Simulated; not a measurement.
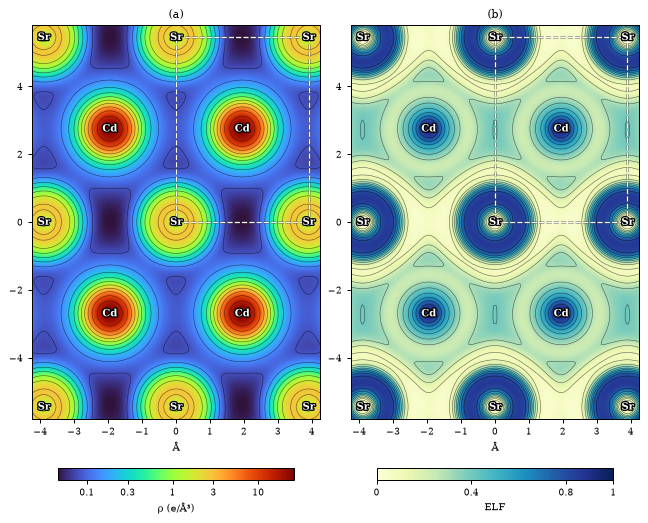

The picture shows: SrCd. (a) valence pseudo-density; (b) ELF on the (101̄) plane of the conventional cell.

Space group Pmm2; changed on purpose from its base cell (mode 4 frozen in at -0.026 Å, equal normal strain along x and y -0.0133).

The calculation used an electronic-structure code, DFT LDA, scalar-relativistic, plane waves, PAW.

Read the bonding off the picture.

Answer. Atoms in the plane: Sr and Cd.
Sr–Cd (3.32 Å): the density is about 0.11 e/Å³ at the midpoint; the ELF is about 0.15 at the midpoint: no shared electron pair shows on this line.
Sr–Cd (3.38 Å): ρ at the midpoint is about 0.1 e/Å³; the ELF is about 0.15 at the midpoint: no localised pair shows between them.
Between the atoms the lowest density in this plane is 0.05 e/Å³.
The features right at Sr and Cd lie inside the PAW spheres, where the map follows smoothed inner orbitals and isn't to be read closely.

The LDA single point behind this (2 atoms in its input) took 13 s of wall time on one thread of AMD EPYC 9R45 (Zen 5), with a peak memory of 0.62 GiB. The host was shared with other jobs. The program was a development build.
